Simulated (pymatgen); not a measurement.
# X-ray and neutron powder patterns of LiMg

LiMg, monoclinic, space group C2/m (No. 12), a = 10.879 Å, b = 3.375 Å, c = 4.899 Å and β = 116.6° (computed by DFT). Both patterns were computed from this one structure by kinematic theory, for Cu Kα radiation (1.5418 Å) and neutrons of 2.0775 Å (nuclear scattering alone). The axis Q = 4π sin θ/λ doesn’t depend on the wavelength, so lines of the same planes stand at the same place.

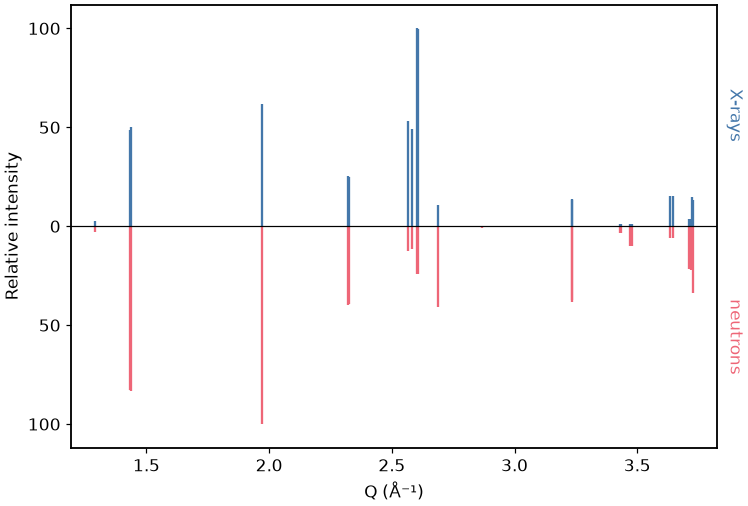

In the range that both cover, (111) (d = 2.415 Å) is the strongest line with X-rays and (110) (d = 3.189 Å) with neutrons. (110) goes from 62 % with X-rays to 100 % with neutrons. (111) goes from 100 % with X-rays to 24 % with neutrons. X-rays scatter from electrons, so Mg with 12 of them outweighs Li with 3, and the atoms' scattering falls off towards high Q. Neutrons scatter from nuclei, without such a fall-off, and with scattering lengths that have nothing to do with the number of electrons: 5.4 fm for Mg and −1.9 fm for Li. The negative sign of Li means a phase opposite to that of the other nuclei. The X-ray pattern was computed with B factors of 0.9 to 1.5 Å², the neutron pattern with a B factor of 1.1 Å². Both patterns are scaled to their strongest line in the range shown; lines under about 0.5 % are missing. The structure is taken as given: this run doesn't tell whether it is the form that the compound takes at room conditions.

What the underlying runs cost (pymatgen, LiMg), all on 1 thread of Arm Neoverse N1, shared host:

| run | wall time |
| --- | --- |
| X-ray powder pattern | 1.9 s |
| neutron powder pattern | 1.9 s |
